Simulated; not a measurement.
# Structure of Mg₂P₂O₇

Mg₂P₂O₇ in the monoclinic space group C2/m, with a = 6.464 Å, b = 8.314 Å, c = 4.512 Å and β = 103.5°. Cell and atoms were relaxed with PBEsol.

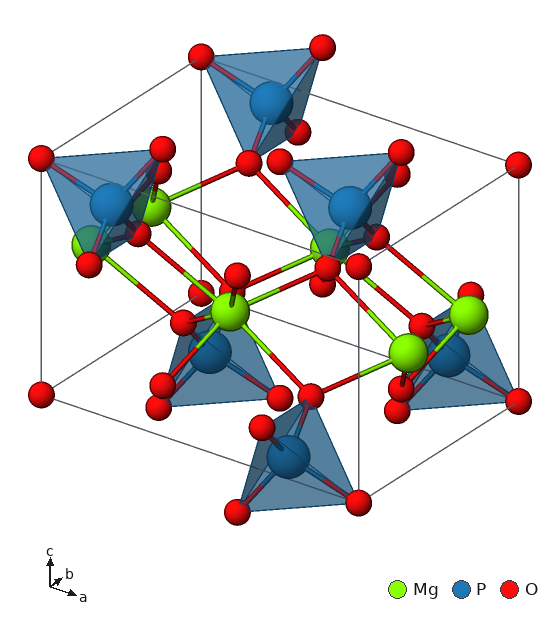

The P atoms sit inside the shaded polyhedra. Thin lines mark the conventional cell. Atoms beyond the cell are drawn where they complete the neighbours of those inside.

Each Mg has six O neighbours, four at 2.05–2.06 Å and two at 2.23 Å. Each P has four O neighbours, 1.53–1.58 Å away, at the corners of a tetrahedron. The PO₄ tetrahedra share corners with one another. The bonds link all atoms into one three-dimensional net.

The conventional cell holds 2 formula units in 235.8 Å³, which makes a density of 3.13 g/cm³. The structure is taken as given: this run doesn't tell whether it is the form that the compound takes at room conditions.

Run time: 37 s on 4 threads of Arm Neoverse V2, shared host (cell relaxation, PBEsol, Mg2P2O7, 11 atoms, k-mesh 6×6×6, cutoff 420 eV).
